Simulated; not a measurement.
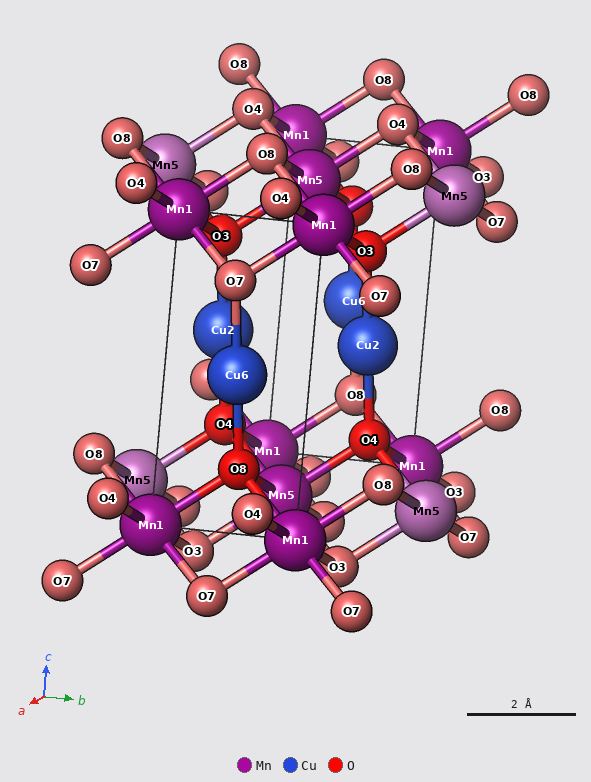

**Figure 1.** The structure as given in the input (ball-and-stick view of the cell of the calculation, seen slightly off an axis; neighbours outside the cell are drawn fainter; atoms are numbered from 1 in the order of the input). Near neighbours in the crystal (not all of them lie inside the picture): Mn has 6 O at 1.94 to 2.32 Å; Cu has 2 O at 1.84 Å; O has 1 Cu at 1.84 Å and 3 Mn at 1.94 to 2.32 Å.

# Run report: MnCuO₂, single-point calculation

MnCuO₂ (8 atoms in the cell), computed with DFT PBE, scalar-relativistic, plane waves, PAW, spin-polarised.

The structure derives from a Materials Project entry. Figures and captions count atoms from 1; the log counts them from 0 in places.

The input:
```yaml
crystal:
  lattice:
    - [5.7240346402, 0.0, 0.0341074486]
    - [0.0, 2.9087106024, 0.0]
    - [-1.421199155, 0.0, 5.7243556273]
  atoms:
    - { symbol: Mn, position: [0.0, 0.0, 0.0], spin: 5.0 }
    - { symbol: Cu, position: [0.5, 0.0, 0.5], spin: 1.0 }
    - { symbol: O, position: [0.592354434, 0.0, 0.8206320062] }
    - { symbol: O, position: [0.407645566, 0.0, 0.1793679938] }
    - { symbol: Mn, position: [0.5, 0.5, 0.0], spin: -5.0 }
    - { symbol: Cu, position: [1.0, 0.5, 0.5], spin: -1.0 }
    - { symbol: O, position: [1.092354434, 0.5, 0.8206320062] }
    - { symbol: O, position: [0.907645566, 0.5, 0.1793679938] }
basis:
  ecutwfc: 420
  ecutrho_ratio: 4
kpoints:
  mp_grid: { grid: [6, 10, 6] }
hamiltonian:
  xc: pbe
scf:
  occupations: { method: gaussian, width: 0.05 }
  lower_state_search: "off"
output:
  forces: true
  stress: true
  eigenvalues: true
  populations: true
magnetization:
  spin_polarized: true
```

Run on 4 threads of Intel Xeon @ 2.70GHz, 189 GiB of memory available, shared host.

Run as:
```bash
dft run input.yaml --threads 4 --pin off --max-ram 10240MiB --backend cpu --events-out ev --progress --plain --runs-dir out
```

Output:
```
Engine: dft, x86_64-unknown-linux-gnu
Pseudopotentials: kind: paw
Pseudopotential: Mn, paw, valence charge 15, recommended cutoff 420 eV (normal), Mn.paw
Pseudopotential: Cu, paw, valence charge 19, recommended cutoff 420 eV (normal), Cu.paw
Pseudopotential: O, paw, valence charge 6, recommended cutoff 420 eV (normal), O.paw
Functional definition: PBE
  parameter kappa = 0.804
  parameter beta = 0.06672455060314922
  exchange = pbe_x(kappa = kappa, mu = beta*pi^2/3)
  correlation = pbe_c(beta = beta)
Crystal: 8 atoms, lattice volume = 95.449 Å³
Basis set: ecut = 420 eV, 1851 PW (Γ), exchange–correlation on 80×40×80 points (8 copies of the dense FFT grid, shifted against one another)
Bands: 63, of which v1, the nominal top of the filled ones, is band 46 counted from 1 (45 counted from 0)
Symmetry: 4 space group operations
Space group: P2/m (ITA 10), of the structure as read, at distance tolerance 4.6e-5 Å
Magnetic group: BNS 10.49 (UNI 56), of the structure as read, at distance tolerance 4.6e-5 Å
k-points: 120 of 360
Non-local potential: Mn, projectors of the file, l = 0: 3, l = 1: 2, l = 2: 3, l = 3: 1
Non-local potential: Cu, projectors of the file, l = 0: 3, l = 1: 2, l = 2: 3, l = 3: 1
Non-local potential: O, projectors of the file, l = 0: 2, l = 1: 2, l = 2: 1
PAW form: soft (Blöchl's): semilocal exchange-correlation on the pseudo side does not see the compensation charge
PAW one-centre angular grid: Mn, 590 points (default); XC on 64 Gauss nodes
PAW one-centre angular grid: Cu, 590 points (default); XC on 64 Gauss nodes
PAW one-centre angular grid: O, 110 points (default); XC on 64 Gauss nodes
Initial density: superposition of atomic densities (chi_scale 0.1, normalization cell, long waves kept (reshape's long-wave potential 0.20 eV rms))
Starting moments: Σ|m| = 12 μB on 4 of 8 sites
Starting magnetic order: antiferromagnet; a translation exchanges its spin sublattices: spin-degenerate at every k-point
Initial wavefunctions: pseudopotential atomic-orbital guess
Functional: x = pbe(κ = 0.804, μ = 0.2195149727645171), c = pbe(β = 0.06672455060314922)
SCF iter   1: F=—  HF=-23319.893878 eV  |F-HF|=—  |Δ(HF+E_count)|=         —  Δρ=1.69e-1 (↑1.69e-1 ↓1.69e-1)  dr2=8.76e1  dr2_m=7.28e0  M=0.000 μB ∫|m|=7.357 μB  β_m=0.30  ethr=3.10e-3  ⟨swp⟩=5.2  Hψ=25060  notcnv=0  defer=84
preconditioner: auto → Kerker (q_TF=auto, 2.712 Å⁻¹)  [metal: Δε(μ)=0.003 eV  Ē_g=11.439 eV  σ=0.050 eV  W_gap=0.04  n_scr=32 (ndim 8)  ℏωp=29.4 eV  f_vac=0.002  D(μ)=12.87/eV (n_scr^D=206)]
spin=Collinear: Kerker preconditioning applied to the charge; magnetization (m = ρ↑ − ρ↓) channel mixes plain (no charge-response kernel on spin).
SCF iter   2: F=—  HF=-23318.396298 eV  |F-HF|=—  |Δ(HF+E_count)|=    1.50e0  Δρ=9.55e-2 (↑9.55e-2 ↓9.55e-2)  dr2=9.68e0  dr2_m=4.43e0  M=0.000 μB ∫|m|=8.011 μB  β_m=0.30  ethr=3.10e-3  ⟨swp⟩=3.2  Hψ=16571  notcnv=0  defer=973
preconditioner: auto → Resta (q_TF=auto, 2.712 Å⁻¹)  ε∞=6.7  [insulator: Δε(μ)=0.399 eV  Ē_g=12.352 eV  σ=0.050 eV  W_gap=1.00  n_scr=32 (ndim 8)  ℏωp=29.4 eV  f_vac=0.001  D(μ)=0.00/eV (n_scr^D=0)  ε∞_Penn≈6.7]
spin=Collinear: Resta preconditioning applied to the charge; magnetization (m = ρ↑ − ρ↓) channel mixes plain (no charge-response kernel on spin).
SCF iter   3: F=—  HF=-23316.845163 eV  |F-HF|=—  |Δ(HF+E_count)|=    1.55e0  Δρ=5.13e-2 (↑5.13e-2 ↓5.13e-2)  dr2=9.54e-1  dr2_m=1.89e0  M=0.000 μB ∫|m|=8.057 μB  β_m=0.30  ethr=3.10e-3  ⟨swp⟩=3.0  Hψ=15620  notcnv=0  defer=1064
SCF iter   4: F=—  HF=-23317.085348 eV  |F-HF|=—  |Δ(HF+E_count)|=   2.40e-1  Δρ=3.46e-2 (↑3.46e-2 ↓3.46e-2)  dr2=2.04e-1  dr2_m=9.43e-1  M=0.000 μB ∫|m|=8.009 μB  β_m=0.30  ethr=1.04e-3  ⟨swp⟩=3.1  Hψ=12168  notcnv=0  defer=1069
SCF iter   5: F=—  HF=-23317.342934 eV  |F-HF|=—  |Δ(HF+E_count)|=   2.58e-1  Δρ=2.36e-2 (↑2.36e-2 ↓2.36e-2)  dr2=1.21e-1  dr2_m=4.46e-1  M=0.000 μB ∫|m|=7.991 μB  β_m=0.30  ethr=2.22e-4  ⟨swp⟩=3.0  Hψ=13697  notcnv=0  defer=1069
SCF iter   6: F=—  HF=-23317.397734 eV  |F-HF|=—  |Δ(HF+E_count)|=   5.48e-2  Δρ=1.83e-2 (↑1.83e-2 ↓1.83e-2)  dr2=2.46e-2  dr2_m=2.88e-1  M=0.000 μB ∫|m|=7.936 μB  β_m=0.30  ethr=1.31e-4  ⟨swp⟩=2.0  Hψ=11373  notcnv=0  defer=1069
Mixer restart at iter 6: flushing history
spin-set hold released at iteration 6 (site moments contracting): the magnetisation degrees of freedom join the quasi-Newton model from the next iteration; the mixer history was flushed
SCF iter   7: F=—  HF=-23317.435773 eV  |F-HF|=—  |Δ(HF+E_count)|=   3.80e-2  Δρ=1.37e-2 (↑1.37e-2 ↓1.37e-2)  dr2=7.23e-3  dr2_m=1.63e-1  M=0.000 μB ∫|m|=7.894 μB  β_m=0.65  ethr=2.67e-5  ⟨swp⟩=2.0  Hψ=9062  notcnv=0  defer=1069
SCF iter   8: F=—  HF=-23317.540578 eV  |F-HF|=—  |Δ(HF+E_count)|=   1.05e-1  Δρ=1.08e-2 (↑1.08e-2 ↓1.08e-2)  dr2=2.89e-1  dr2_m=7.99e-3  M=0.000 μB ∫|m|=7.768 μB  β_m=0.46  ethr=7.86e-6  ⟨swp⟩=3.0  Hψ=13741  notcnv=0  defer=1069
SCF iter   9: F=—  HF=-23317.488039 eV  |F-HF|=—  |Δ(HF+E_count)|=   5.25e-2  Δρ=9.19e-4 (↑9.19e-4 ↓9.19e-4)  dr2=3.36e-4  dr2_m=6.62e-4  M=0.000 μB ∫|m|=7.747 μB  β_m=0.64  ethr=7.86e-6  ⟨swp⟩=2.0  Hψ=15269  notcnv=0  defer=1070
SCF iter  10: F=—  HF=-23317.488659 eV  |F-HF|=—  |Δ(HF+E_count)|=   6.19e-4  Δρ=6.25e-4 (↑6.25e-4 ↓6.25e-4)  dr2=9.74e-4  dr2_m=8.63e-5  M=0.000 μB ∫|m|=7.730 μB  β_m=0.65  ethr=3.66e-7  ⟨swp⟩=2.0  Hψ=12649  notcnv=0  defer=1070
SCF iter  11: F=—  HF=-23317.488645 eV  |F-HF|=—  |Δ(HF+E_count)|=   1.37e-5  Δρ=3.33e-4 (↑3.33e-4 ↓3.33e-4)  dr2=2.30e-4  dr2_m=1.38e-5  M=0.000 μB ∫|m|=7.725 μB  β_m=0.58  ethr=3.66e-7  ⟨swp⟩=2.2  Hψ=12274  notcnv=0  defer=1070
SCF iter  12: F=—  HF=-23317.488624 eV  |F-HF|=—  |Δ(HF+E_count)|=   2.09e-5  Δρ=1.48e-4 (↑1.48e-4 ↓1.48e-4)  dr2=4.74e-5  dr2_m=3.23e-6  M=0.000 μB ∫|m|=7.723 μB  β_m=0.79  ethr=2.50e-7  ⟨swp⟩=2.0  Hψ=7939  notcnv=0  defer=1070
SCF iter  13: F=—  HF=-23317.488339 eV  |F-HF|=—  |Δ(HF+E_count)|=   2.85e-4  Δρ=3.77e-5 (↑3.77e-5 ↓3.77e-5)  dr2=3.01e-6  dr2_m=1.04e-7  M=0.000 μB ∫|m|=7.721 μB  β_m=0.81  ethr=5.15e-8  ⟨swp⟩=2.1  Hψ=9732  notcnv=0  defer=1070
SCF iter  14: F=-23317.488339 eV  HF=-23317.488339 eV  |F-HF|=2.32e-8  |Δ(HF+E_count)|=   2.31e-7  Δρ=5.03e-6 (↑5.03e-6 ↓5.03e-6)  dr2=9.65e-8  dr2_m=1.46e-9  M=0.000 μB ∫|m|=7.720 μB  ethr=1.09e-10  ⟨swp⟩=9.1  Hψ=37020  notcnv=0
SCF 1 converged in 14 iterations: F = -23317.488339 eV  dr2 = 9.65e-8
  greatest PAW one-centre occupation: 1.002 electrons in one spin orbital (limit 2), on the Mn atom at site 4 (counted from 0), in its partial waves of l = 1
```

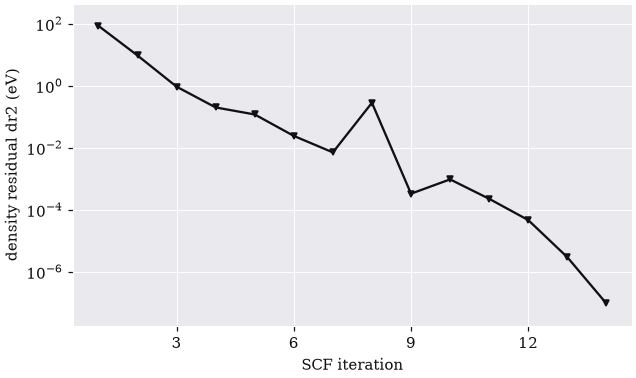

**Figure 2.** Convergence of the self-consistent field: density residual dr2 against the SCF iteration. The residual falls unevenly and jumps up by a factor of two or more 2 times on the way down.

```
SCF converged after 14 iterations
Magnetization: 0.0000 μB (46.0000 up, 46.0000 down)
Absolute magnetization: 7.7321 μB (∫|ρ↑−ρ↓|, with the PAW one-centre terms)
Spin contamination: 3.9660 ħ² per cell (⟨S²⟩ above its minimum at these occupations)
Per-site moments (μB) at R_I (Å): [(3.162795038170108, 0.8016629507665469), (0.018477462048272414, 0.7590035470912111), (0.013766478829535992, 0.7590035470912111), (0.013766478829536147, 0.7590035470912114), (-3.1627950381701067, 0.8016629507665468), (-0.018477462048272414, 0.7590035470912111), (-0.013766478829535933, 0.7590035470912111), (-0.013766478829536093, 0.7590035470912113)]
Free energy (F): -23317.488339 eV
Harris-Foulkes:  -23317.488339 eV  (|F-HF|=2.32e-8)
Internal energy: -23317.488339 eV  (E = F + TS)
E sigma→0 (E₀):  -23317.488339 eV
Fermi energy:    10.494259 eV
--- Per-component energies (eV) ---
  E_band       = -1552.904581
  E_kinetic    = 1891.955051
  E_local      = -15512.808135  (includes V_loc(G=0)·N_el)
  E_nonlocal   = 1472.262534
  E_hartree    = 6568.836817
  E_xc         = -693.377083
  E_vxc        = -887.676002  (∫ρ·V_xc dr)
  E_paw        = -6565.741785  (= ΣΔE_a)
  E_vpaw       = -1654.290839  (= ΣTr[D̂ρ^β])
  E_aug_tail   = 0.010268  (compensation charges beyond the density's cutoff)
  E_ewald      = -10478.626006
  E_smearing   = -0.000000  (= −TS)
  E_closure    = -0.000000  (closes the sum)
  Σ components = -23317.488339   (vs F -23317.488339, Δ=0.00e0)
--- Forces (eV/Å), atoms counted from 1 ---
  atom   1  Mn     0.00000000     0.00000000     0.00000000
  atom   2  Cu     0.00000000     0.00000000     0.00000000
  atom   3  O     -0.06720129     0.00000000     0.09273713
  atom   4  O      0.06720129     0.00000000    -0.09273713
  atom   5  Mn     0.00000000     0.00000000     0.00000000
  atom   6  Cu     0.00000000     0.00000000     0.00000000
  atom   7  O     -0.06720129     0.00000000     0.09273713
  atom   8  O      0.06720129     0.00000000    -0.09273713
  max |Σ_I F_I| component: 0.00e0 eV/Å
--- Stress (GPa, compression-positive) ---
       -0.390294       0.000000       0.434659
        0.000000      -1.862830       0.000000
        0.434644       0.000000      -0.531296
  P = ⅓ Tr σ = -0.9281 GPa (-9.281 kbar)
--- Band table (eV; the first three rows and the last of 240) ---
  k-point 0 ↑: bands = ["-101.5667", "-101.5392", "-71.4115", "-67.4010", "-59.1453", "-59.1093", "-58.8846", "-58.8584", "-58.8312", "-58.8144", "-40.2155", "-40.1632", "-39.9856", "-36.4970", "-36.4619", "-35.6313", "-9.4938", "-8.7916", "-8.2654", "-8.1770", "2.5040", "2.9736", "4.4477", "4.5177", "4.8027", "4.9431", "5.1788", "6.4664", "6.5461", "6.7607", "6.9014", "7.3587", "7.5129", "7.6463", "7.7780", "8.0033", "8.2075", "8.3645", "8.4686", "8.5341", "8.5684", "8.7051", "8.8704", "8.9269", "9.5109", "10.2521", "11.2687", "11.7331", "12.1579", "12.4334", "12.5036", "13.0148", "13.1918", "13.8433", "16.0128", "16.4918", "18.3337", "19.3102", "21.2980", "22.1583", "22.2628", "22.9346", "24.1144"]
  k-point 1 ↑: bands = ["-101.5667", "-101.5392", "-71.4115", "-67.4010", "-59.1453", "-59.1093", "-58.8846", "-58.8584", "-58.8312", "-58.8144", "-40.2155", "-40.1632", "-39.9856", "-36.4970", "-36.4619", "-35.6312", "-9.4613", "-8.7636", "-8.2975", "-8.2248", "2.6686", "3.0751", "4.2594", "4.5424", "4.9484", "5.0204", "5.2170", "6.1298", "6.2179", "6.7738", "6.7877", "7.3128", "7.3807", "7.5028", "7.8056", "8.0192", "8.2145", "8.4868", "8.5606", "8.7069", "8.7269", "8.8621", "8.8704", "9.0119", "9.5028", "10.2082", "11.3249", "11.7155", "12.2369", "12.3808", "12.5199", "13.0624", "13.2131", "13.7975", "15.9054", "16.3204", "18.2914", "19.5139", "21.2809", "21.4419", "22.9023", "23.1858", "24.1658"]
  k-point 2 ↑: bands = ["-101.5667", "-101.5392", "-71.4115", "-67.4010", "-59.1453", "-59.1093", "-58.8846", "-58.8584", "-58.8312", "-58.8145", "-40.2155", "-40.1632", "-39.9856", "-36.4971", "-36.4619", "-35.6313", "-9.3884", "-8.6913", "-8.3777", "-8.3280", "3.0538", "3.3884", "3.9898", "4.5956", "5.0215", "5.2369", "5.3058", "5.3772", "5.7920", "6.5421", "6.8146", "7.0174", "7.0642", "7.6284", "7.8363", "8.0310", "8.2172", "8.5594", "8.6429", "8.8702", "8.9997", "9.0018", "9.1628", "9.1833", "9.5520", "10.0714", "11.3441", "11.6667", "12.2773", "12.2841", "12.7521", "13.1724", "13.3771", "13.7035", "15.6912", "15.7742", "18.3343", "19.9087", "20.7559", "21.5454", "22.9259", "23.9206", "24.2700"]
  k-point 119 ↓: bands = ["-101.5661", "-101.5386", "-71.4043", "-67.3924", "-59.1444", "-59.1085", "-58.8956", "-58.8695", "-58.8300", "-58.8139", "-40.2553", "-40.2013", "-39.9785", "-36.5747", "-36.4773", "-35.6225", "-8.4555", "-8.4463", "-8.2991", "-8.2892", "3.3057", "3.3339", "4.2677", "4.3517", "4.7714", "4.7748", "5.3328", "5.3519", "5.8665", "5.8814", "6.6652", "6.6772", "7.4810", "7.7645", "7.9933", "8.0933", "8.1357", "8.3824", "8.6278", "8.7392", "8.8519", "8.8812", "8.9502", "9.6974", "9.9550", "10.1607", "11.2726", "11.8385", "12.1859", "12.2062", "13.1348", "13.3879", "13.5021", "13.5223", "17.0253", "17.0718", "18.5091", "18.7725", "21.0496", "21.2942", "21.3267", "22.0891", "22.3741"]
--- Löwdin populations: 8 sites ---
  site symbol       q [e]    m [muB]
     0     Mn     13.6932     3.6463
     1     Cu     18.4057    -0.0021
     2      O      6.8591    -0.0006
     3      O      6.8591    -0.0006
     4     Mn     13.6932    -3.6463
     5     Cu     18.4057     0.0021
     6      O      6.8591     0.0006
     7      O      6.8591     0.0006
  spilling = 0.003976 (of n_electrons = 92.000000)
```

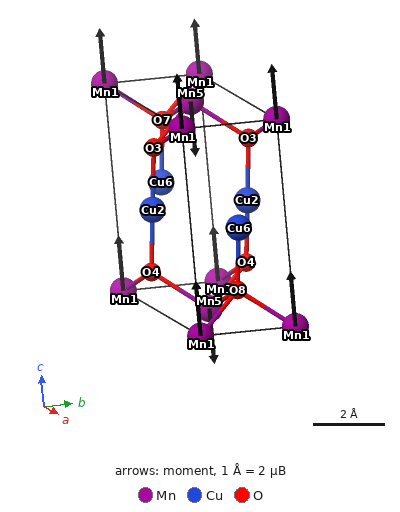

**Figure 3.** Magnetic moments of the sites as black arrows (ball-and-stick view of the cell of the calculation, seen slightly off an axis; atoms are numbered from 1 in the order of the input); small moments hardly show. The run is collinear, so the axis drawn is arbitrary. Site moments: Mn1 (3.16 μB); Mn5 (−3.16 μB). They are counted near the atoms and needn't add up to the moment of the cell.

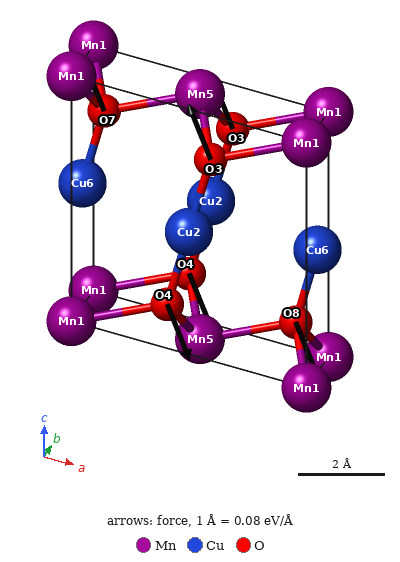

**Figure 4.** Forces on the atoms as black arrows (ball-and-stick view of the cell of the calculation, seen slightly off an axis; atoms are numbered from 1 in the order of the input). The largest act on all 4 O atoms (0.11 eV/Å). The geometry is not a stationary point of this energy.

Key numbers:

```csv
quantity,value
outcome,converged
space group (tolerance 0.01 Å),C2/m (12)
electrons treated,92
free energy,−23317.4883 eV
Fermi energy,10.494 eV
gap on the k-point mesh,0.49 eV
net moment of the cell,0.00 μB
integrated absolute moment,7.73 μB
pressure,−0.93 GPa
largest force (length of the vector),0.115 eV/Å
wall time,29 s (CPU time 1.8 min)
peak memory,1.1 GiB
```

Notes:

Semilocal DFT without U tends to delocalise the d electrons of such compounds and to underestimate the gap.
